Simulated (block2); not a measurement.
# DMRG/STO-3G run of NO2F (nitryl fluoride)

Aim: the energy change on altering one bond length of NO2F (nitryl fluoride) at DMRG/STO-3G, from 2 runs. 

Program for the calculation: block2 0.5.4.

5 further runs of the same task are left out: 3 that didn't finish, 2 set aside as unsound or not needed.

## 1. The structure to begin with

NO2F has 4 atoms, charge 0, and is taken as a singlet. As SMILES, `O=[N+]([O-])F`. The coordinates come from a PBE0-D4/def2-TZVP relaxation.

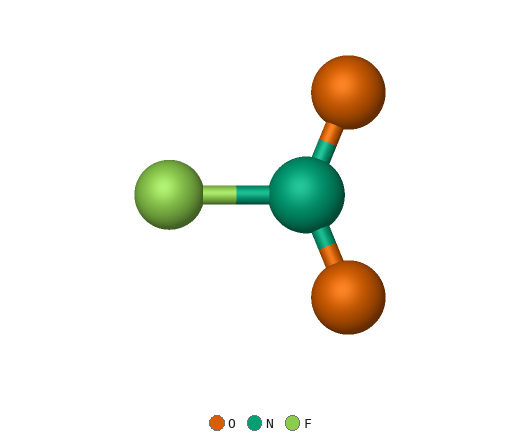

Viewed from a chosen angle; oxygen orange, nitrogen teal, fluorine green.

## 2. A single-point energy at DMRG/STO-3G

Contents of prepare.py:

```python
from pyscf import ao2mo, cc, dft, gto, mcscf, mp, scf
from pyscf.tools import fcidump

mol = gto.M(atom="""
O      0.188290     0.469930     1.120250
N      0.079720    -0.071800     0.089140
O      0.476580    -1.068680    -0.376880
F     -0.744590     0.670550    -0.832510
""", basis="sto-3g", charge=0, verbose=4)
print("basis functions          = %d" % (mol.nao))
mf = scf.RHF(mol)
mf.conv_tol = 1e-10
mf.max_cycle = 200
mf.kernel()
if not mf.converged:
    mf = mf.newton().run(mf.mo_coeff, mf.mo_occ)
print(f"reference energy         = {mf.e_tot:.10f}")
ref = mf
pt = mp.MP2(ref, frozen=4).run()
mycc = cc.CCSD(ref, frozen=4)
mycc.max_cycle = 150
mycc.kernel()
print("E(MP2)                   = %.10f" % (pt.e_tot))
if mycc.converged:
    print(f"CCSD total energy        = {mycc.e_tot:.10f}")
    print("CCSD(T) total energy     = %.10f" % (mycc.e_tot + mycc.ccsd_t()))
    print(f"T1                       = {mycc.get_t1_diagnostic():.4f}")
ks = dft.RKS(mol, xc="wb97x").set(conv_tol=1e-9, verbose=3).run()
if ks.converged:
    print(f"E(wB97X)                 = {ks.e_tot:.8f}")
ks = dft.RKS(mol, xc="b3lyp").set(conv_tol=1e-9, verbose=3).run()
if ks.converged:
    print("E(B3LYP)                 = %.8f" % (ks.e_tot))
ks = dft.RKS(mol, xc="lda,vwn5").set(conv_tol=1e-9, verbose=3).run()
if ks.converged:
    print("E(SVWN5)                 = %.8f" % (ks.e_tot))
ks = dft.RKS(mol, xc="bhandhlyp").set(conv_tol=1e-9, verbose=3).run()
if ks.converged:
    print("E(BHLYP)                 = %.8f" % (ks.e_tot))
ks = dft.RKS(mol, xc="tpss").set(conv_tol=1e-9, verbose=3).run()
if ks.converged:
    print(f"E(TPSS)                  = {ks.e_tot:.8f}")
occ_no, mo = mcscf.addons.make_natural_orbitals(mp.MP2(mf, frozen=4).run())
mf.mo_coeff = mo
cas = mcscf.CASCI(mf, 16, 24)
h1, ecore = cas.get_h1eff()
fcidump.from_integrals("FCIDUMP", h1, cas.get_h2eff(), 16, 24, nuc=ecore, ms=0)
```

Contents of dmrg.conf:

```
sym c1
orbitals FCIDUMP
nelec 24
spin 0
irrep 1
occ 2 2 2 2 2 2 2 2 2 2 2 2 0 0 0 0
cbias 0.3
schedule
0 50 1E-09 1E-04
4 75 1E-09 1E-04
6 100 1E-09 1E-05
9 100 1E-10 0.0
end
maxiter 15
sweep_tol 1E-06
gaopt default
mem 2g
num_thrds 1
prefix ./tmp
outputlevel 1
```

The run is started by

```console
$ python prepare.py && block2main dmrg.conf
```

Standard output:

```text
$ python prepare.py

[INPUT] verbose = 4
[INPUT] num. atoms = 4
[INPUT] num. electrons = 32
[INPUT] charge = 0
[INPUT] spin (= nelec alpha-beta = 2S) = 0
[INPUT] symmetry False subgroup None
[INPUT] Mole.unit = angstrom
[INPUT] Symbol           X                Y                Z      unit          X                Y                Z       unit  Magmom
[INPUT]  1 O      0.188290000000   0.469930000000   1.120250000000 AA    0.355816531994   0.888038997717   2.116965691044 Bohr   0.0
[INPUT]  2 N      0.079720000000  -0.071800000000   0.089140000000 AA    0.150648966650  -0.135682335744   0.168450186744 Bohr   0.0
[INPUT]  3 O      0.476580000000  -1.068680000000  -0.376880000000 AA    0.900605676445  -2.019512514800  -0.712199981826 Bohr   0.0
[INPUT]  4 F     -0.744590000000   0.670550000000  -0.832510000000 AA   -1.407071175090   1.267155852827  -1.573215895962 Bohr   0.0

nuclear repulsion = 124.47650632134
number of shells = 12
number of NR pGTOs = 60
number of NR cGTOs = 20
basis = sto-3g
ecp = {}
CPU time:         0.42
basis functions          = 20

******** <class 'pyscf.scf.hf.RHF'> ********
method = RHF
initial guess = minao
damping factor = 0
level_shift factor = 0
DIIS = <class 'pyscf.scf.diis.CDIIS'>
diis_start_cycle = 1
diis_space = 8
diis_damp = 0
SCF conv_tol = 1e-10
SCF conv_tol_grad = None
SCF max_cycles = 200
direct_scf = True
direct_scf_tol = 1e-13
chkfile to save SCF result = tmpjqz92pnj
max_memory 1800 MB (current use 106 MB)
Set gradient conv threshold to 1e-05
Initial guess from minao.
init E= -300.298603553172
  HOMO = -0.379142731002671  LUMO = 0.076894906414779  gap/eV = 12.40942
cycle= 1 E= -298.922193257081  delta_E= 1.38  |g|= 1.04  |ddm|= 3.17
  HOMO = -0.392725254169417  LUMO = 0.0781235178238829  gap/eV = 12.81245
cycle= 2 E= -299.175228007236  delta_E= -0.253  |g|= 0.492  |ddm|= 1.68
  HOMO = -0.392260882878125  LUMO = 0.177008200005029  gap/eV = 15.49060
cycle= 3 E= -299.237055206007  delta_E= -0.0618  |g|= 0.0461  |ddm|= 0.534
  HOMO = -0.368426899361935  LUMO = 0.19979287910676  gap/eV = 15.46205
cycle= 4 E= -299.238858312967  delta_E= -0.0018  |g|= 0.0194  |ddm|= 0.106
  HOMO = -0.366961720405671  LUMO = 0.200997485731793  gap/eV = 15.45496
cycle= 5 E= -299.239286009447  delta_E= -0.000428  |g|= 0.00353  |ddm|= 0.0749
  HOMO = -0.365947225315706  LUMO = 0.200467338006252  gap/eV = 15.41293
cycle= 6 E= -299.239296589793  delta_E= -1.06e-05  |g|= 0.00104  |ddm|= 0.0103
  HOMO = -0.36581021360945  LUMO = 0.200757092813123  gap/eV = 15.41708
cycle= 7 E= -299.23929735849  delta_E= -7.69e-07  |g|= 0.000208  |ddm|= 0.00332
  HOMO = -0.365779981172497  LUMO = 0.200726344142333  gap/eV = 15.41542
cycle= 8 E= -299.239297385567  delta_E= -2.71e-08  |g|= 1.4e-05  |ddm|= 0.00063
  HOMO = -0.365779459721338  LUMO = 0.200721515667027  gap/eV = 15.41528
cycle= 9 E= -299.239297385684  delta_E= -1.16e-10  |g|= 3.93e-06  |ddm|= 3.35e-05
  HOMO = -0.365779371597223  LUMO = 0.20072162809572  gap/eV = 15.41528
cycle= 10 E= -299.23929738569  delta_E= -6.48e-12  |g|= 1.73e-06  |ddm|= 7.19e-06
  HOMO = -0.365779430741601  LUMO = 0.200721593219588  gap/eV = 15.41528
Extra cycle  E= -299.239297385691  delta_E= -8.53e-13  |g|= 1.16e-06  |ddm|= 3.68e-06
converged SCF energy = -299.239297385691
reference energy         = -299.2392973857

******** <class 'pyscf.mp.mp2.RMP2'> ********
nocc = 12, nmo = 16
frozen orbitals 4
max_memory 1800 MB (current use 121 MB)
E(RMP2) = -299.451698332504  E_corr = -0.212400946813124
E(SCS-RMP2) = -299.452935299669  E_corr = -0.213637913978263
E_corr(same-spin) = -0.047588333304791
E_corr(oppo-spin) = -0.164812613508333

******** <class 'pyscf.cc.ccsd.CCSD'> ********
CC2 = 0
CCSD nocc = 12, nmo = 16
frozen orbitals 4
max_cycle = 150
direct = 0
conv_tol = 1e-07
conv_tol_normt = 1e-05
diis_space = 6
diis_start_cycle = 0
diis_start_energy_diff = 1e+09
max_memory 1800 MB (current use 121 MB)
Init t2, MP2 energy = -299.451698334353  E_corr(MP2) -0.21240094866216
Init E_corr(CCSD) = -0.21240094866269
cycle = 1  E_corr(CCSD) = -0.211982077102195  dE = 0.00041887156  norm(t1,t2) = 0.0799303
cycle = 2  E_corr(CCSD) = -0.226457348306769  dE = -0.0144752712  norm(t1,t2) = 0.0332757
cycle = 3  E_corr(CCSD) = -0.225886548038194  dE = 0.000570800269  norm(t1,t2) = 0.014584
cycle = 4  E_corr(CCSD) = -0.228802770142618  dE = -0.0029162221  norm(t1,t2) = 0.00718275
cycle = 5  E_corr(CCSD) = -0.228836860393151  dE = -3.40902505e-05  norm(t1,t2) = 0.00123488
cycle = 6  E_corr(CCSD) = -0.228756835180864  dE = 8.00252123e-05  norm(t1,t2) = 0.000440551
cycle = 7  E_corr(CCSD) = -0.228760911975076  dE = -4.07679421e-06  norm(t1,t2) = 7.2925e-05
cycle = 8  E_corr(CCSD) = -0.228760821645229  dE = 9.03298475e-08  norm(t1,t2) = 3.05276e-05
cycle = 9  E_corr(CCSD) = -0.228760610987873  dE = 2.10657356e-07  norm(t1,t2) = 1.28551e-05
cycle = 10  E_corr(CCSD) = -0.22876042535067  dE = 1.85637202e-07  norm(t1,t2) = 4.99341e-06
cycle = 11  E_corr(CCSD) = -0.228760569134011  dE = -1.4378334e-07  norm(t1,t2) = 1.41306e-06
cycle = 12  E_corr(CCSD) = -0.228760550683555  dE = 1.84504554e-08  norm(t1,t2) = 5.95686e-07
CCSD converged
E(CCSD) = -299.4680579363745  E_corr = -0.2287605506835552
E(MP2)                   = -299.4516983325
CCSD total energy        = -299.4680579364
CCSD(T) correction = -0.0172534645418382
CCSD(T) total energy     = -299.4853114009
T1                       = 0.0170
radial grids:
    Treutler-Ahlrichs [JCP 102, 346 (1995); DOI:10.1063/1.469408] (M4) radial grids

becke partition: Becke, JCP 88, 2547 (1988); DOI:10.1063/1.454033
pruning grids: <function nwchem_prune at 0xe95e5832c180>
grids dens level: 3
symmetrized grids: False
atomic radii adjust function: <function treutler_atomic_radii_adjust at 0xe95e5832c680>
tot grids = 56328
converged SCF energy = -300.553270528901
E(wB97X)                 = -300.55327053
radial grids:
    Treutler-Ahlrichs [JCP 102, 346 (1995); DOI:10.1063/1.469408] (M4) radial grids

becke partition: Becke, JCP 88, 2547 (1988); DOI:10.1063/1.454033
pruning grids: <function nwchem_prune at 0xe95e5832c180>
grids dens level: 3
symmetrized grids: False
atomic radii adjust function: <function treutler_atomic_radii_adjust at 0xe95e5832c680>
tot grids = 56328
converged SCF energy = -300.563558541647
E(B3LYP)                 = -300.56355854
radial grids:
    Treutler-Ahlrichs [JCP 102, 346 (1995); DOI:10.1063/1.469408] (M4) radial grids

becke partition: Becke, JCP 88, 2547 (1988); DOI:10.1063/1.454033
pruning grids: <function nwchem_prune at 0xe95e5832c180>
grids dens level: 3
symmetrized grids: False
atomic radii adjust function: <function treutler_atomic_radii_adjust at 0xe95e5832c680>
tot grids = 56328
converged SCF energy = -298.459513812525
E(SVWN5)                 = -298.45951381
radial grids:
    Treutler-Ahlrichs [JCP 102, 346 (1995); DOI:10.1063/1.469408] (M4) radial grids

becke partition: Becke, JCP 88, 2547 (1988); DOI:10.1063/1.454033
pruning grids: <function nwchem_prune at 0xe95e5832c180>
grids dens level: 3
symmetrized grids: False
atomic radii adjust function: <function treutler_atomic_radii_adjust at 0xe95e5832c680>
tot grids = 56328
converged SCF energy = -300.455319694555
E(BHLYP)                 = -300.45531969
radial grids:
    Treutler-Ahlrichs [JCP 102, 346 (1995); DOI:10.1063/1.469408] (M4) radial grids

becke partition: Becke, JCP 88, 2547 (1988); DOI:10.1063/1.454033
pruning grids: <function nwchem_prune at 0xe95e5832c180>
grids dens level: 3
symmetrized grids: False
atomic radii adjust function: <function treutler_atomic_radii_adjust at 0xe95e5832c680>
tot grids = 56328
converged SCF energy = -300.68029143505
E(TPSS)                  = -300.68029144

******** <class 'pyscf.mp.mp2.RMP2'> ********
nocc = 12, nmo = 16
frozen orbitals 4
max_memory 1800 MB (current use 139 MB)
E(RMP2) = -299.451698332504  E_corr = -0.212400946813124
E(SCS-RMP2) = -299.452935299669  E_corr = -0.213637913978263
E_corr(same-spin) = -0.047588333304791
E_corr(oppo-spin) = -0.164812613508333

$ block2main dmrg.conf

********************************** INPUT START **********************************
sym                                                             c1
orbitals                                                   FCIDUMP
nelec                                                           24
spin                                                             0
irrep                                                            1
occ                                2 2 2 2 2 2 2 2 2 2 2 2 0 0 0 0
cbias                                                          0.3
maxiter                                                         15
sweep_tol                                                    1E-06
gaopt                                                      default
mem                                                             2g
num_thrds                                                        1
prefix                                                       ./tmp
outputlevel                                                      1
schedule                  Sweep   0-   3 : Mmps =    50 Noise =    0.0001 DavTol =     1e-09
                          Sweep   4-   5 : Mmps =    75 Noise =    0.0001 DavTol =     1e-09
                          Sweep   6-   8 : Mmps =   100 Noise =     1e-05 DavTol =     1e-09
                          Sweep   9-  14 : Mmps =   100 Noise =         0 DavTol =     1e-10
********************************** INPUT END   **********************************

SPIN ADAPTED - REAL DOMAIN - DOUBLE PREC
qc mpo type =  QCTypes.Conventional
 UseMainStack = 0 MinDiskUsage = 1 MinMemUsage = 0 IBuf = 0 OBuf = 0
 FPCompression: prec = 1.00e-16 chunk = 1024
 IMain = 0 B / 134 MB DMain = 0 B / 687 MB ISeco = 0 B / 57.2 MB DSeco = 0 B / 1.01 GB
 OpenMP = 1 TBB = 0 BLIS = 0 MKL = NONE  SeqType = Tasked AlignType = None MKLIntLen = 4
 THREADING = 2 layers : Global | Operator BatchedGEMM
 NUMBER : Global = 1 Operator = 1 Quanta = 0 MKL = 1
 COMPLEX = 1 SINGLE-PREC = 1 KSYMM = 0
using gaopt reorder =  [11  8 12  3  2  5  9 14  7 15  6 10 13  1  0  4]
read integral finished 2.2893451768904924
integral sym error =            0
MinMPOMemUsage =  False
MPS =  CCRRRRRRRRRRRRRR 0 2 < N=24 S=0 PG=0 >
GS INIT MPS BOND DIMS =       1     3    10    35    55    58    56    58    62    58    56    55    55    35    10     3     1
pre-mpo memory usage =  156 MB
build mpo start ...
build mpo finished ... Tread = 0.000 Twrite = 0.000 T = 0.022
simpl mpo start ...
simpl mpo finished ... Tread = 0.000 Twrite = 0.000 T = 0.076
GS MPO BOND DIMS =      21    28    39    54    73    96   123   154   123    96    73    54    39    28    21     1
build 1pdm mpo 2.4172793701291084
build identity mpo 2.418694824911654
memory usage =  185 MB
para mpo finished 2.4192917621694505
env init finished 2.5995820709504187

Sweep =    0 | Direction =  forward | Bond dimension =   50 | Noise =  1.00e-04 | Dav threshold =  1.00e-09
Time elapsed =      1.330 | E =    -299.0816324265 | DW = 4.09629e-06

Sweep =    1 | Direction = backward | Bond dimension =   50 | Noise =  1.00e-04 | Dav threshold =  1.00e-09
Time elapsed =      2.117 | E =    -299.1340550172 | DE = -5.24e-02 | DW = 3.91605e-05

Sweep =    2 | Direction =  forward | Bond dimension =   50 | Noise =  1.00e-04 | Dav threshold =  1.00e-09
Time elapsed =      3.217 | E =    -299.3181843154 | DE = -1.84e-01 | DW = 2.34308e-05

Sweep =    3 | Direction = backward | Bond dimension =   50 | Noise =  1.00e-04 | Dav threshold =  1.00e-09
Time elapsed =      4.020 | E =    -299.4094206152 | DE = -9.12e-02 | DW = 5.50370e-05

Sweep =    4 | Direction =  forward | Bond dimension =   75 | Noise =  1.00e-04 | Dav threshold =  1.00e-09
Time elapsed =      5.468 | E =    -299.4851172539 | DE = -7.57e-02 | DW = 2.91520e-05

Sweep =    5 | Direction = backward | Bond dimension =   75 | Noise =  1.00e-04 | Dav threshold =  1.00e-09
Time elapsed =      7.321 | E =    -299.4864536485 | DE = -1.34e-03 | DW = 7.47768e-05

Sweep =    6 | Direction =  forward | Bond dimension =  100 | Noise =  1.00e-05 | Dav threshold =  1.00e-09
Time elapsed =      9.699 | E =    -299.4870930476 | DE = -6.39e-04 | DW = 2.43224e-05

Sweep =    7 | Direction = backward | Bond dimension =  100 | Noise =  1.00e-05 | Dav threshold =  1.00e-09
Time elapsed =     12.637 | E =    -299.4872592744 | DE = -1.66e-04 | DW = 3.41711e-05

Sweep =    8 | Direction =  forward | Bond dimension =  100 | Noise =  1.00e-05 | Dav threshold =  1.00e-09
Time elapsed =     15.519 | E =    -299.4872798939 | DE = -2.06e-05 | DW = 3.34353e-05

Sweep =    9 | Direction = backward | Bond dimension =  100 | Noise =  0.00e+00 | Dav threshold =  1.00e-10
Time elapsed =     18.721 | E =    -299.4873030345 | DE = -2.31e-05 | DW = 3.21668e-05

Sweep =   10 | Direction =  forward | Bond dimension =  100 | Noise =  0.00e+00 | Dav threshold =  1.00e-10
Time elapsed =     21.835 | E =    -299.4873041145 | DE = -1.08e-06 | DW = 3.20750e-05

Sweep =   11 | Direction = backward | Bond dimension =  100 | Noise =  0.00e+00 | Dav threshold =  1.00e-10
Time elapsed =     24.982 | E =    -299.4873052277 | DE = -1.11e-06 | DW = 3.20968e-05

Sweep =   12 | Direction =  forward | Bond dimension =  100 | Noise =  0.00e+00 | Dav threshold =  1.00e-10
Time elapsed =     28.142 | E =    -299.4873053025 | DE = -7.48e-08 | DW = 3.20895e-05

Final canonical form =  LLLLLLLLLLLLLLLC 14
DMRG Energy = -299.487305302523964
```

Wall time 37 s (1 thread of Arm Neoverse V2, shared host); peak memory 0.22 GiB.

(Continued in part 2 of 2.)
